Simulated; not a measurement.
# CuS: electron bands

A single layer of CuS with a square cell, 2.5 Å from its lowest to its highest nuclei; a = 3.869 Å in the plane. The plot shows bands calculated with the PBE functional (a plane-wave cutoff of 420 eV and 7 × 7 × 1 k-points). Zero is the Fermi level.

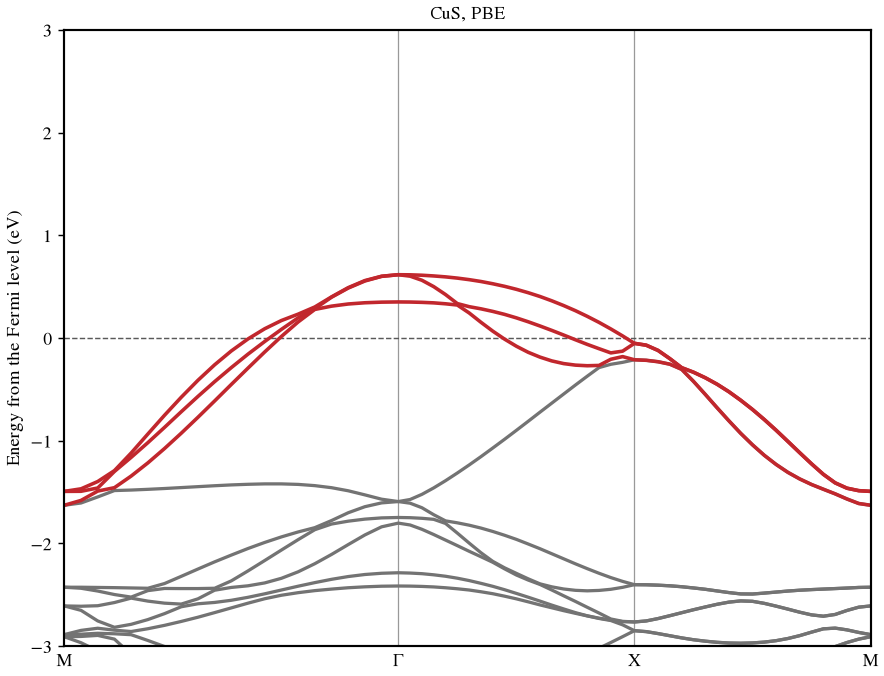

Three bands cross the Fermi level on these lines, so there is no gap. The lowest of them runs from −1.63 eV at M to 0.35 eV at Γ. Another, higher up, runs from −1.49 eV at M to 0.62 eV at Γ.

The run (SCF and bands, PBE, CuS, 4 atoms, k-mesh 7×7×1, cutoff 420 eV) took 2.5 s on 4 threads of Intel Xeon 6975P-C (Granite Rapids), shared host.
